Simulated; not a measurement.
**AlGaN2: single-point calculation**

System: AlGaN2 (4 atoms in the cell).
Method: DFT r2SCAN, scalar-relativistic, plane waves, PAW, no spin polarisation.

The structure derives from a Materials Project entry. Figures and captions count atoms from 1; the log counts them from 0 in places.

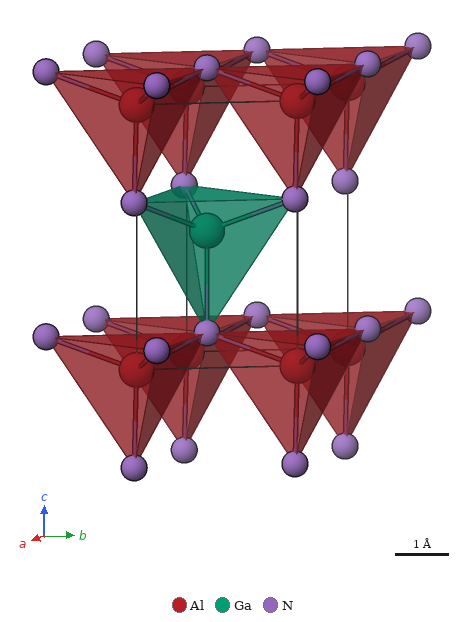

**Figure 1.** The structure as given in the input (polyhedral view of the cell of the calculation, seen slightly off an axis; polyhedra are completed across the faces of the cell).

### The input
```yaml
crystal:
  lattice:
    - [3.1452826441, 0.0, 0.0]
    - [-1.572641322, 2.7238946718, 0.0]
    - [0.0, 0.0, 5.09689373]
  atoms:
    - { symbol: Al, position: [0.0, 0.0, 0.99926377] }
    - { symbol: Ga, position: [0.66666667, 0.33333333, 0.49717421] }
    - { symbol: "N", position: [0.66666667, 0.33333333, 0.11180364] }
    - { symbol: "N", position: [-0.0085363979, -0.0182215256, 0.6292897301] }
basis:
  ecutwfc: 500
  fft_grid_basis: typed
kpoints:
  mp_grid: { grid: [12, 12, 6] }
hamiltonian:
  xc: r2scan
  pseudopotentials: { kind: paw }
scf:
  occupations: { method: gaussian, width: 0.05 }
output:
  forces: true
  stress: true
  eigenvalues: true
  bader: true
  write_density: true
  volumetric_format: npy
```

Run on 2 threads of Arm Neoverse N1, 98 GiB of memory available, shared host.

Launch command:
```bash
dft run input.yaml --threads 2 --pin off --max-ram 4096MiB --backend cpu --events-out ev --progress --plain --runs-dir out
```

### The program's output
```
Engine: dft, aarch64-unknown-linux-gnu
Pseudopotentials: kind: paw
Pseudopotential: Al, paw, valence charge 3, recommended cutoff 500 eV (meta_gga), Al.paw
Pseudopotential: Ga, paw, valence charge 13, recommended cutoff 500 eV (meta_gga), Ga.paw
Pseudopotential: N, paw, valence charge 5, recommended cutoff 500 eV (meta_gga), N.paw
Functional definition: r2SCAN
  parameter k0 = 0.174
  parameter k1 = 0.065
  parameter a1 = 4.9479
  exchange = r2scan_x(k0 = k0, k1 = k1, a1 = a1)
  correlation = r2scan_c
Crystal: 4 atoms, lattice volume = 43.667 Å³
Basis set: ecut = 500 eV, 1099 PW (Γ), exchange–correlation on 96×96×160 points (64 copies of the dense FFT grid, shifted against one another)
Bands: 17, of which v1, the nominal top of the filled ones, is band 13 counted from 1 (12 counted from 0)
Symmetry: 1 space group operations
Space group: P1 (ITA 1), of the structure as read, at distance tolerance 3.5e-5 Å
k-points: 436 of 864 (time reversal used)
Non-local potential: Al, projectors of the file, l = 0: 2, l = 1: 2, l = 2: 1
Non-local potential: Ga, projectors of the file, l = 0: 2, l = 1: 2, l = 2: 3, l = 3: 1
Non-local potential: N, projectors of the file, l = 0: 2, l = 1: 2, l = 2: 1
PAW form: soft (Blöchl's): semilocal exchange-correlation on the pseudo side does not see the compensation charge
PAW frozen core: Al, regenerated for the run's functional (the file was generated under x = pbe(κ = 0.804, μ = 0.2195149727645171), c = pbe(β = 0.06672455060314922))
PAW frozen core: Ga, regenerated for the run's functional (the file was generated under x = pbe(κ = 0.804, μ = 0.2195149727645171), c = pbe(β = 0.06672455060314922))
PAW frozen core: N, regenerated for the run's functional (the file was generated under x = pbe(κ = 0.804, μ = 0.2195149727645171), c = pbe(β = 0.06672455060314922))
PAW one-centre angular grid: Al, 302 points (default); XC on 160 Gauss nodes
PAW one-centre angular grid: Ga, 590 points (default); XC on 160 Gauss nodes
PAW one-centre angular grid: N, 302 points (default); XC on 160 Gauss nodes
Initial density: superposition of atomic densities (neutral atoms: chi_scale 0, normalization atom), corrected by the library's trained network
Initial wavefunctions: pseudopotential atomic-orbital guess
Functional: x = r2scan, c = r2scan; τ floored in thin density (d = 2e-4 eV/Å³)
SCF iter   1: F=—  HF=-5104.722360 eV  |F-HF|=—  |Δ(HF+E_count)|=         —  Δρ=9.89e-3  dr2=2.59e-2  dr2_τ=2.48e-1  ethr=1.77e-3  ⟨swp⟩=5.3  Hψ=37630  notcnv=0
preconditioner: auto → none  [insulator: Δε(μ)=3.284 eV  Ē_g=16.727 eV  σ=0.050 eV  W_gap=1.00  n_scr=10 (ndim 8)  ℏωp=28.7 eV  f_vac=0.000  D(μ)=0.00/eV (n_scr^D=0)  ε∞_Penn≈3.9]
SCF iter   2: F=—  HF=-5104.821768 eV  |F-HF|=—  |Δ(HF+E_count)|=   9.94e-2  Δρ=4.51e-3  dr2=5.60e-3  dr2_τ=2.20e-4  ethr=9.98e-5  ⟨swp⟩=2.1  Hψ=18394  notcnv=0
SCF iter   3: F=—  HF=-5104.821406 eV  |F-HF|=—  |Δ(HF+E_count)|=   3.61e-4  Δρ=2.81e-3  dr2=1.39e-3  dr2_τ=1.10e-4  ethr=2.15e-5  ⟨swp⟩=2.0  Hψ=14189  notcnv=0
SCF iter   4: F=—  HF=-5104.821314 eV  |F-HF|=—  |Δ(HF+E_count)|=   9.25e-5  Δρ=6.05e-4  dr2=1.56e-4  dr2_τ=4.49e-5  ethr=5.35e-6  ⟨swp⟩=3.0  Hψ=13204  notcnv=0
SCF iter   5: F=—  HF=-5104.821294 eV  |F-HF|=—  |Δ(HF+E_count)|=   2.05e-5  Δρ=1.64e-4  dr2=1.13e-5  dr2_τ=1.42e-6  ethr=5.98e-7  ⟨swp⟩=2.0  Hψ=12032  notcnv=0
SCF iter   6: F=—  HF=-5104.821291 eV  |F-HF|=—  |Δ(HF+E_count)|=   2.69e-6  Δρ=5.57e-5  dr2=9.75e-7  dr2_τ=1.66e-7  ethr=4.34e-8  ⟨swp⟩=2.0  Hψ=11212  notcnv=0
SCF iter   7: F=—  HF=-5104.821291 eV  |F-HF|=—  |Δ(HF+E_count)|=   7.66e-9  Δρ=2.40e-5  dr2=1.64e-7  dr2_τ=8.00e-9  ethr=3.75e-9  ⟨swp⟩=2.0  Hψ=10374  notcnv=0
SCF iter   8: F=-5104.821291 eV  HF=-5104.821291 eV  |F-HF|=5.66e-10  |Δ(HF+E_count)|=   2.14e-8  Δρ=3.80e-6  dr2=2.10e-9  dr2_τ=1.23e-10  ethr=3.85e-10  ⟨swp⟩=4.0  Hψ=24606  notcnv=0
SCF 1 converged in 8 iterations: F = -5104.821291 eV  dr2 = 2.10e-9
  greatest PAW one-centre occupation: 0.995 electrons in one spin orbital (limit 2), on the Ga atom at site 1 (counted from 0), in its partial waves of l = 2
```

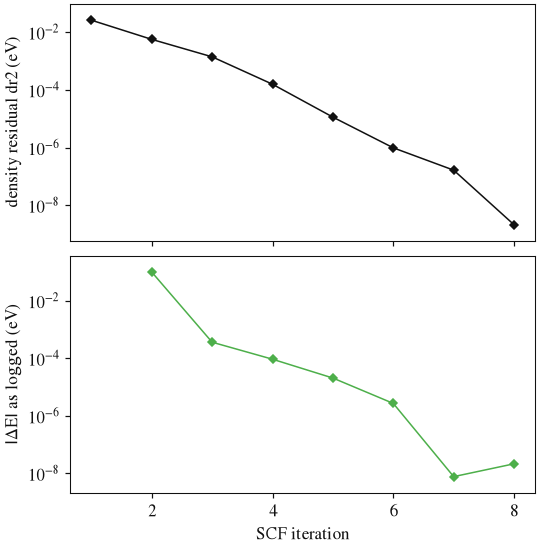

**Figure 2.** Convergence of the self-consistent field: density residual dr2 and size of the energy change against the SCF iteration. The residual falls at every step.

```
SCF converged after 8 iterations
Free energy (F): -5104.821291 eV
Harris-Foulkes:  -5104.821291 eV  (|F-HF|=5.66e-10)
Internal energy: -5104.821291 eV  (E = F + TS)
E sigma→0 (E₀):  -5104.821291 eV
Fermi energy:    10.006887 eV
--- Per-component energies (eV) ---
  E_band       = -12.094895
  E_kinetic    = 407.569743
  E_local      = -2560.934574  (includes V_loc(G=0)·N_el)
  E_nonlocal   = 530.711301
  E_hartree    = 1167.476620
  E_xc         = -220.624762
  E_vxc        = -262.804415  (∫ρ·V_xc dr)
  E_paw        = -2739.750261  (= ΣΔE_a)
  E_vpaw       = -475.833444  (= ΣTr[D̂ρ^β])
  E_aug_tail   = -0.000006  (compensation charges beyond the density's cutoff)
  E_vtau       = 14.244359  (kinetic-family band-sum trace: ∫τ·v_τ [+ j·A + Jᵃ·Aᵃ] dr)
  E_ewald      = -1688.497045
  E_core_change = -0.772307  (= ΣΔE_core)
  E_smearing   = -0.000000  (= −TS)
  E_closure    = 0.000000  (closes the sum)
  Σ components = -5104.821291   (vs F -5104.821291, Δ=0.00e0)
--- Forces (eV/Å), atoms counted from 1 ---
  atom   1  Al     0.00257729    -0.07151847     0.04765948
  atom   2  Ga     0.01786679    -0.66690132     0.01535110
  atom   3  N      0.00113629    -0.03786577     0.09193044
  atom   4  N     -0.02158391     0.77628189    -0.15497089
  max |Σ_I F_I| component: 2.99e-5 eV/Å
--- Stress (GPa, compression-positive) ---
       -2.304252       0.061953      -0.029402
        0.061954       1.577405       1.203019
       -0.029403       1.203163      -0.018222
  P = ⅓ Tr σ = -0.2484 GPa (-2.484 kbar)
--- Band table (eV; the first three rows and the last of 436) ---
  k-point 0: bands = ["-8.1755", "-6.8144", "-5.2993", "-5.2802", "-5.0039", "-4.9990", "-4.3682", "1.5835", "7.0811", "7.1551", "8.1253", "8.2579", "8.3533", "11.6605", "14.5389", "18.7916", "19.5988"]
  k-point 1: bands = ["-8.0885", "-6.8714", "-5.2992", "-5.2803", "-5.0043", "-4.9993", "-4.5343", "1.9977", "7.1280", "7.1897", "7.4932", "8.1877", "8.3174", "12.2071", "14.5942", "18.6053", "19.5422"]
  k-point 2: bands = ["-7.8595", "-7.0444", "-5.2988", "-5.2804", "-5.0050", "-5.0000", "-4.8326", "3.0291", "6.1833", "7.2418", "7.2668", "8.0615", "8.2377", "13.1860", "14.6559", "18.2180", "19.3048"]
  k-point 435: bands = ["-7.0335", "-6.2037", "-5.1755", "-5.1489", "-4.9466", "-4.6417", "-3.8380", "1.7254", "2.4914", "6.2242", "6.3970", "6.6025", "6.8131", "13.4473", "13.9175", "16.7591", "18.0603"]
--- Bader charges: 4 sites ---
  site symbol  charge [e]  shift [e]
     0     Al      2.4834     0.0013
     1     Ga      1.6486     0.0130
     2      N     -2.2675     0.0019
     3      N     -1.8645     0.0098
  estimated error of the sums over rays = 4.0e-4 e
```

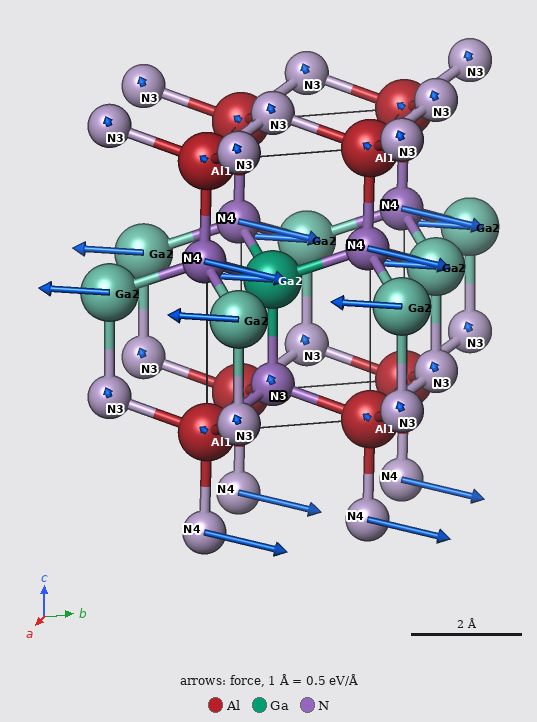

**Figure 3.** Forces on the atoms as blue arrows (ball-and-stick view of the cell of the calculation, seen slightly off an axis; neighbours outside the cell are drawn fainter; atoms are numbered from 1 in the order of the input). The largest act on N4 (0.79 eV/Å); Ga2 (0.67 eV/Å). The geometry is not a stationary point of this energy.

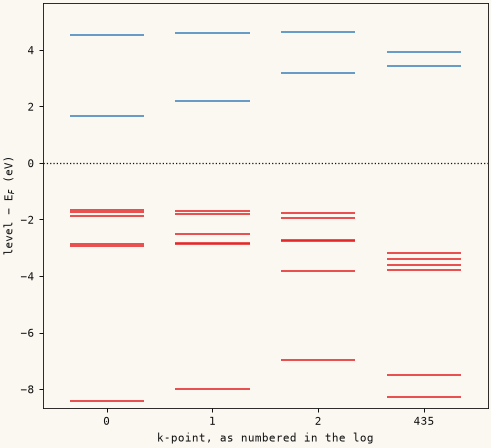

**Figure 4.** Kohn–Sham levels near the Fermi level (dotted) at the few k-points that the log prints; levels within 0.02 eV of each other stand side by side. Among these points the highest filled and lowest empty levels are 3.31 eV apart, which is the gap on the mesh.

### Results in brief

```json
{"quantity": "outcome", "value": "converged"}
{"quantity": "space group (tolerance 0.01 Å)", "value": "Cm (8)"}
{"quantity": "electrons treated", "value": "26"}
{"quantity": "free energy", "value": "−5104.8213 eV"}
{"quantity": "Fermi energy", "value": "10.007 eV"}
{"quantity": "gap on the k-point mesh", "value": "3.31 eV"}
{"quantity": "pressure", "value": "−0.25 GPa"}
{"quantity": "largest force (length of the vector)", "value": "0.792 eV/Å"}
{"quantity": "wall time", "value": "95 s (CPU time 3.1 min)"}
{"quantity": "peak memory", "value": "0.76 GiB"}
```
